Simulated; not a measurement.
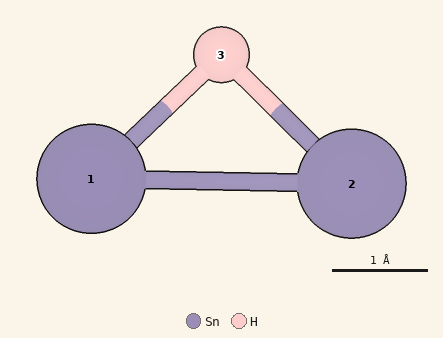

Figure 1. The structure as given in the input (ball-and-stick view, seen at a tilt; atoms are numbered from 1 in the order of the input). Sticks mark near contacts.

Molecular dynamics of Sn2H

System: Sn2H, multiplicity 2.
Method: ROKS PBE-d3bjatm/def2-SVP.

The geometry comes from this level: r2SCAN-D4/def2-TZVP. Figures and captions count atoms from 1; the log counts them from 0 in places.

**Input file**
```yaml
crystal:
  periodic: [false, false, false]
  atoms:
    - {symbol: Sn, position_ang: [-0.211827, -0.749560, 1.223221]}
    - {symbol: Sn, position_ang: [0.828506, 0.033274, -1.189882]}
    - {symbol: H, position_ang: [-0.616668, 0.716286, -0.033339]}
basis:
  gaussian: {orbitals: def2-SVP}
magnetization: {spin_polarized: false, initial_magnetization: 1}
hamiltonian: {xc: {name: PBE}, dispersion: d3bjatm}
md: {timestep: 1 fs, n_steps: 15, ensemble: nvt_langevin, temperature: 300, initial_velocities: maxwell_boltzmann, friction: 0.01, seed: 196}
scf: {omitted_lower_state_checks: [starts]}
```

Launched with:
```bash
dft run in.yaml --threads 4 --pin off --events-out ev --progress --plain --max-ram 3916MiB
```

**The program's output**
```
Functional definition: PBE
  name "PBE"
  cite "Perdew, Burke & Ernzerhof, Phys. Rev. Lett. 77, 3865 (1996) doi:10.1103/PhysRevLett.77.3865"
  parent pbe
  parameter kappa = 0.804
  parameter beta = 0.06672455060314922
  exchange = pbe_x(kappa = kappa, mu = beta*pi^2/3)
  correlation = pbe_c(beta = beta)
these checks for a lower state are left out or cut short: starts
640 factors; their error is unknown
mean field evaluation 1: about -11677.9226 eV, gradient 1.1e1 eV
mean field evaluation 2: about -11677.4978 eV, gradient 1.3e1 eV
mean field evaluation 4: about -11678.3052 eV, gradient 3.2e0 eV
mean field evaluation 8: about -11678.3060 eV, gradient 3.2e0 eV
mean field evaluation 16: about -11678.5174 eV, gradient 9.3e-5 eV
mean field -11678.51737656 eV, -429.1775976051 hartree, gradient 7.8e-6 eV, S^2 0.750000; 0 other end points of the search recorded, 0 dependent functions left out
the calculation of the forces begins
reference -11678.51740405 eV, -429.1775986154 hartree; 23, 22 occupied and 34, 35 virtual orbitals, 640 factors
md step     0: t =     0.00 fs  T =   200.0 K  F+E_penalty+E_count = -11678.58943472 eV  E_kin = 0.077556 eV  (46 SCF iters)
these checks for a lower state are left out or cut short: starts, cluster_reference, orbital_swaps, neighbouring_geometries, increment
640 factors; their error is unknown
mean field -11678.52243439 eV, -429.1777834769 hartree, gradient 8.0e-6 eV, S^2 0.750000; 0 other end points of the search recorded, 0 dependent functions left out
[... from here on the field's lines of each further geometry are left out, up to the last ...]
md step     1: t =     1.00 fs  T =   182.8 K  F+E_penalty+E_count = -11678.59461657 eV  E_kin = 0.070890 eV  (30 SCF iters)
md step     2: t =     2.00 fs  T =   195.4 K  F+E_penalty+E_count = -11678.59447461 eV  E_kin = 0.075787 eV  (31 SCF iters)
md step     3: t =     3.00 fs  T =   213.0 K  F+E_penalty+E_count = -11678.58897578 eV  E_kin = 0.082596 eV  (31 SCF iters)
md step     4: t =     4.00 fs  T =   217.6 K  F+E_penalty+E_count = -11678.57896362 eV  E_kin = 0.084365 eV  (31 SCF iters)
md step     5: t =     5.00 fs  T =   247.3 K  F+E_penalty+E_count = -11678.56567984 eV  E_kin = 0.095914 eV  (31 SCF iters)
md step     6: t =     6.00 fs  T =   178.6 K  F+E_penalty+E_count = -11678.55159529 eV  E_kin = 0.069252 eV  (31 SCF iters)
md step     7: t =     7.00 fs  T =   154.6 K  F+E_penalty+E_count = -11678.53903026 eV  E_kin = 0.059937 eV  (31 SCF iters)
md step     8: t =     8.00 fs  T =   118.6 K  F+E_penalty+E_count = -11678.52845473 eV  E_kin = 0.046000 eV  (31 SCF iters)
md step     9: t =     9.00 fs  T =   117.3 K  F+E_penalty+E_count = -11678.52192175 eV  E_kin = 0.045469 eV  (31 SCF iters)
md step    10: t =    10.00 fs  T =   109.9 K  F+E_penalty+E_count = -11678.51886576 eV  E_kin = 0.042607 eV  (32 SCF iters)
md step    11: t =    11.00 fs  T =   135.7 K  F+E_penalty+E_count = -11678.51819516 eV  E_kin = 0.052617 eV  (32 SCF iters)
md step    12: t =    12.00 fs  T =   145.7 K  F+E_penalty+E_count = -11678.52109018 eV  E_kin = 0.056513 eV  (32 SCF iters)
md step    13: t =    13.00 fs  T =   142.3 K  F+E_penalty+E_count = -11678.52764689 eV  E_kin = 0.055185 eV  (32 SCF iters)
md step    14: t =    14.00 fs  T =   139.8 K  F+E_penalty+E_count = -11678.53654026 eV  E_kin = 0.054221 eV  (31 SCF iters)
the calculation of the forces begins
reference -11678.47405572 eV, -429.1760055935 hartree; 23, 22 occupied and 34, 35 virtual orbitals, 640 factors
these checks for a lower state are left out or cut short: starts
640 factors; their error is unknown
mean field -11678.47402832 eV, -429.1760045869 hartree, gradient 1.9e-6 eV, S^2 0.750000; 0 other end points of the search recorded, 0 dependent functions left out
the calculation of the forces begins
reference -11678.47405572 eV, -429.1760055935 hartree; 23, 22 occupied and 34, 35 virtual orbitals, 640 factors
md step    15: t =    15.00 fs  T =   233.3 K  F+E_penalty+E_count = -11678.54760723 eV  E_kin = 0.090457 eV  (16 SCF iters)
```

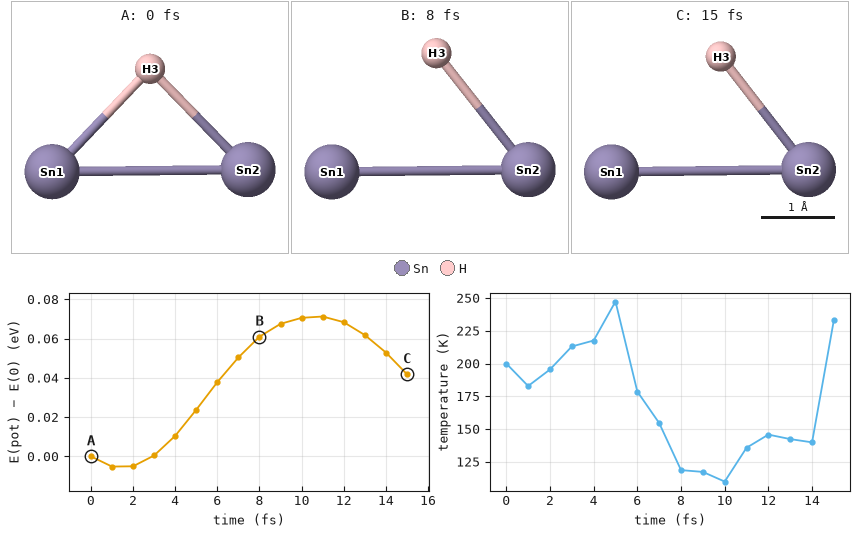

Figure 2. Frames of the molecular dynamics (ball-and-stick, seen on its broad side) above the curves, on which the letters mark them. The trajectory kept here has 16 frames over 15 fs. The temperature starts at 200 K, ranges from 110 to 247 K and averages 143 K over the second half. The potential energy ends 0.042 eV above its first value. After an unweighted best fit of the last frame on the first, the root-mean-square displacement is 0.10 Å.

```
Total energy: -11678.54763463 eV, -429.1787095686 hartree
Atom 0 at    -0.212524    -0.777582     1.214629 Å, force    -0.225659     0.249183     0.042015 eV/Å
Atom 1 at     0.826968     0.041270    -1.202736 Å, force     0.018863     0.184209    -0.235357 eV/Å
Atom 2 at    -0.618952     0.925454    -0.127913 Å, force     0.206796    -0.433392     0.193342 eV/Å
Dipole moment:     0.107302    -0.175165     0.044109 e Å
Checks for a lower state left out: starts
```

**Trajectory as extended XYZ (Å, eV, eV/Å), 16 frames, from step=0 to step=15**
```
3
Properties=species:S:1:pos:R:3:forces:R:3 step=0 time_fs=0.0 energy=-11678.58943 temperature=200.0
Sn   -0.2118   -0.7496    1.2232   -0.1148  -0.2448   0.4627
Sn    0.8285    0.0333   -1.1899    0.2796   0.0529  -0.4532
H    -0.6167    0.7163   -0.0333   -0.1648   0.1919  -0.0095
3
Properties=species:S:1:pos:R:3:forces:R:3 step=1 time_fs=1.0 energy=-11678.59462 temperature=182.8
Sn   -0.2114   -0.7508    1.2229   -0.1494  -0.1471   0.3889
Sn    0.8282    0.0342   -1.1897    0.2177   0.0892  -0.4127
H    -0.6299    0.7463   -0.0404   -0.0684   0.0579   0.0237
3
Properties=species:S:1:pos:R:3:forces:R:3 step=2 time_fs=2.0 energy=-11678.59447 temperature=195.4
Sn   -0.2111   -0.7520    1.2226   -0.1815  -0.0601   0.3266
Sn    0.8278    0.0349   -1.1898    0.1541   0.1285  -0.3722
H    -0.6444    0.7761   -0.0468    0.0274  -0.0684   0.0456
3
Properties=species:S:1:pos:R:3:forces:R:3 step=3 time_fs=3.0 energy=-11678.58898 temperature=213.0
Sn   -0.2108   -0.7533    1.2222   -0.2122   0.0203   0.2716
Sn    0.8274    0.0356   -1.1900    0.0924   0.1687  -0.3348
H    -0.6592    0.8066   -0.0543    0.1198  -0.1890   0.0631
3
Properties=species:S:1:pos:R:3:forces:R:3 step=4 time_fs=4.0 energy=-11678.57896 temperature=217.6
Sn   -0.2107   -0.7550    1.2217   -0.2382   0.0919   0.2226
Sn    0.8273    0.0361   -1.1906    0.0348   0.2064  -0.2985
H    -0.6710    0.8379   -0.0613    0.2034  -0.2983   0.0760
3
Properties=species:S:1:pos:R:3:forces:R:3 step=5 time_fs=5.0 energy=-11678.56568 temperature=247.3
Sn   -0.2107   -0.7570    1.2211   -0.2586   0.1536   0.1799
Sn    0.8272    0.0366   -1.1916   -0.0182   0.2411  -0.2634
H    -0.6802    0.8687   -0.0668    0.2768  -0.3947   0.0835
3
Properties=species:S:1:pos:R:3:forces:R:3 step=6 time_fs=6.0 energy=-11678.55160 temperature=178.6
Sn   -0.2107   -0.7591    1.2205   -0.2730   0.2026   0.1450
Sn    0.8272    0.0372   -1.1927   -0.0594   0.2684  -0.2349
H    -0.6865    0.8955   -0.0732    0.3324  -0.4710   0.0899
3
Properties=species:S:1:pos:R:3:forces:R:3 step=7 time_fs=7.0 energy=-11678.53903 temperature=154.6
Sn   -0.2107   -0.7612    1.2201   -0.2817   0.2384   0.1188
Sn    0.8271    0.0378   -1.1938   -0.0875   0.2876  -0.2148
H    -0.6886    0.9176   -0.0798    0.3692  -0.5261   0.0960
3
Properties=species:S:1:pos:R:3:forces:R:3 step=8 time_fs=8.0 energy=-11678.52845 temperature=118.6
Sn   -0.2106   -0.7633    1.2198   -0.2867   0.2645   0.0976
Sn    0.8270    0.0382   -1.1947   -0.1064   0.3002  -0.2005
H    -0.6898    0.9342   -0.0886    0.3931  -0.5646   0.1029
3
Properties=species:S:1:pos:R:3:forces:R:3 step=9 time_fs=9.0 energy=-11678.52192 temperature=117.3
Sn   -0.2108   -0.7652    1.2194   -0.2863   0.2808   0.0797
Sn    0.8271    0.0385   -1.1957   -0.1135   0.3030  -0.1923
H    -0.6871    0.9450   -0.0992    0.3998  -0.5838   0.1126
3
Properties=species:S:1:pos:R:3:forces:R:3 step=10 time_fs=10.0 energy=-11678.51887 temperature=109.9
Sn   -0.2111   -0.7671    1.2189   -0.2819   0.2904   0.0652
Sn    0.8274    0.0391   -1.1968   -0.1120   0.2995  -0.1876
H    -0.6796    0.9532   -0.1079    0.3939  -0.5899   0.1223
3
Properties=species:S:1:pos:R:3:forces:R:3 step=11 time_fs=11.0 energy=-11678.51820 temperature=135.7
Sn   -0.2114   -0.7692    1.2181   -0.2763   0.2949   0.0552
Sn    0.8277    0.0396   -1.1978   -0.1048   0.2924  -0.1869
H    -0.6706    0.9584   -0.1147    0.3810  -0.5873   0.1317
3
Properties=species:S:1:pos:R:3:forces:R:3 step=12 time_fs=12.0 energy=-11678.52109 temperature=145.7
Sn   -0.2115   -0.7714    1.2171   -0.2683   0.2929   0.0490
Sn    0.8277    0.0401   -1.1989   -0.0888   0.2786  -0.1915
H    -0.6598    0.9585   -0.1199    0.3572  -0.5716   0.1425
3
Properties=species:S:1:pos:R:3:forces:R:3 step=13 time_fs=13.0 energy=-11678.52765 temperature=142.3
Sn   -0.2117   -0.7735    1.2162   -0.2568   0.2851   0.0437
Sn    0.8274    0.0406   -1.2002   -0.0646   0.2562  -0.1989
H    -0.6476    0.9529   -0.1234    0.3214  -0.5413   0.1552
3
Properties=species:S:1:pos:R:3:forces:R:3 step=14 time_fs=14.0 energy=-11678.53654 temperature=139.8
Sn   -0.2121   -0.7754    1.2154   -0.2428   0.2715   0.0406
Sn    0.8272    0.0410   -1.2015   -0.0309   0.2259  -0.2119
H    -0.6345    0.9423   -0.1261    0.2736  -0.4973   0.1713
3
Properties=species:S:1:pos:R:3:forces:R:3 step=15 time_fs=15.0 energy=-11678.54761 temperature=233.3
Sn   -0.2125   -0.7776    1.2146   -0.2257   0.2492   0.0420
Sn    0.8270    0.0413   -1.2027    0.0189   0.1842  -0.2354
H    -0.6190    0.9255   -0.1279    0.2068  -0.4334   0.1933
```

**Results in brief**

| quantity | value |
| --- | --- |
| outcome | finished |
| mean temperature over the second half | 143 K |
| trajectory | 15 steps, 15 fs |
| ensemble | nvt_langevin |
| temperature in the input | 300 K |
| time step | 1 fs |
| potential energy (last step) | −11678.5476 eV |
| mean-field energy (last step) | −11678.4741 eV |
| dispersion energy (last step) | −0.0736 eV |
| ⟨S²⟩ (last step) | 0.750 |
| SCF solution under orbital rotations (last step) | stable |
| largest force (length of the vector) (last step) | 0.518 eV/Å |
| dipole moment (last step) | 1.01 D |
| hardware | 4 threads of Arm Neoverse V1, 23 GiB of memory available, shared host |
| wall time | 16 s (CPU time 34 s) |
| peak memory | 0.23 GiB |

**Notes**

So short a trajectory is not equilibrated. The logged temperature at the start can lie below the typed one, since it is counted over all degrees of freedom. The temperature stays far from the 300 K of the thermostat over the second half: the run isn't equilibrated.
